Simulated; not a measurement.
C

Input file:

```
crystal:
  lattice:
    - [2.6382458586, 0.0, 0.0]
    - [-1.3191229293, 2.2847879349, 0.0]
    - [0.0, 0.0, 6.2602935978]
  atoms:
    - { symbol: C, position: [0.0, 0.0, 0.0025] }
    - { symbol: C, position: [0.0, 0.0, 0.5025] }
    - { symbol: C, position: [0.3333333333, 0.6666666667, 0.0025] }
    - { symbol: C, position: [0.6666666667, 0.3333333333, 0.5025] }
basis:
  ecutwfc: 520.0
kpoints:
  mp_grid: { grid: [21, 21, 8] }
hamiltonian:
  xc: pbesol
  pseudopotentials: { kind: paw, paw: { folder: soft_1 } }
  dispersion: d3bj
scf:
  occupations: { method: gaussian, width: 0.15 }
output:
  forces: true
  stress: true
  eigenvalues: true
  write_density: true
  write_potential: true
  elf: true
  volumetric_format: npy
```

Run with:

```sh
dft run input.yaml --threads 2 --pin off --max-ram 4096MiB --backend cpu --events-out ev --progress --plain --runs-dir out
```

Below, planes, directions and counts refer to the conventional cell (a = 2.64 Å, b = 2.64 Å, c = 6.26 Å, α = 90.00°, β = 90.00°, γ = 120.00°).

Space group P6₃/mmc; a point of a scan over the structure, not its minimum; computed pressure about −47 GPa in this cell; PAW files of the earlier set (soft_1).

Method: DFT PBEsol+D3(BJ), scalar-relativistic, plane waves, PAW.

Question: Predict the valence pseudo-density and electron localisation function between the atoms.

Answer: C–C (1.52 Å): the density is about 1.7 e/Å³ at the midpoint; the ELF peaks at about 0.95 between the atoms.

Question: Metal or insulator at this level of theory?

Answer: It is metallic or semimetallic at this level of theory: no gap opens.

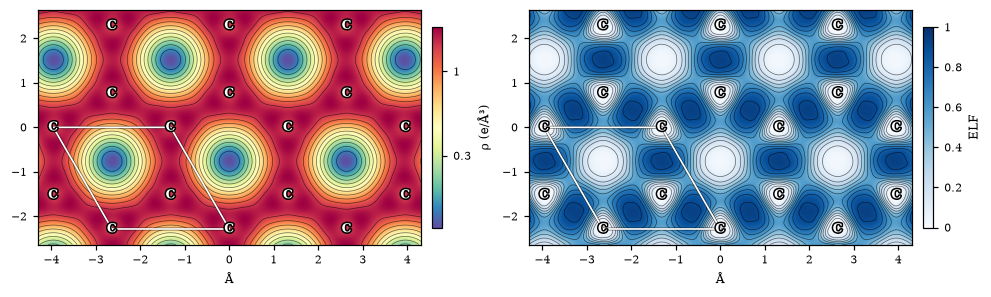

Computed valence pseudo-density and electron localisation function on the (001) plane of the conventional cell, in this order. 

The PBEsol+D3(BJ) single point behind this (4 atoms in its input) took 3 s on 2 threads of Intel Xeon 6975P-C (Granite Rapids), with a peak memory of 0.45 GiB. The host was shared with other jobs. The program was a development build.
